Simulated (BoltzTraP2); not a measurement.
# CsH: S against the chemical potential

CsH, cubic, space group Pm3̄m (No. 221), a = 3.639 Å. Bands from the unnamed code with LDA, interpolated and summed by BoltzTraP2 with a constant relaxation time.

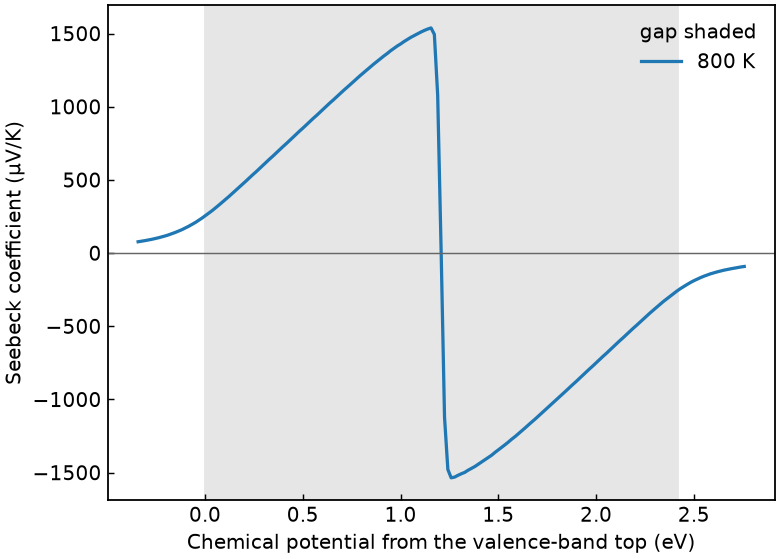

At 800 K S reaches 1539 µV/K on the hole side of the gap and −1535 µV/K on the electron side. It passes through zero at 1.21 eV, where the parts of holes and electrons cancel, close to the middle of the gap. The rule of Goldsmid and Sharp, E_g ≈ 2e|S|T at the largest |S|, gives 2.46 eV; the gap of these bands is 2.42 eV. LDA tends to make gaps too small, and the peaks with them. Whether CsH takes this structure at room conditions isn't tested here.

Unless a measurement is named, the values are calculated.

Measured cost of this study's runs, whether or not they are used above (LDA, CsH, 2 atoms), all on 2 threads of Arm Neoverse V1, shared host:

| program | run | k-mesh | cutoff | dense mesh | wall time |
| --- | --- | --- | --- | --- | --- |
| unnamed code | cell relaxation | 8×8×8 | 420 eV | – | 1.9 s |
| unnamed code | SCF, dense-mesh levels and bands, from a saved state | 8×8×8 | 420 eV | 18×18×18 | 3.9 s |
| BoltzTraP2 | BoltzTraP2 interpolation and integration | – | – | 18×18×18 | 7.5 s |
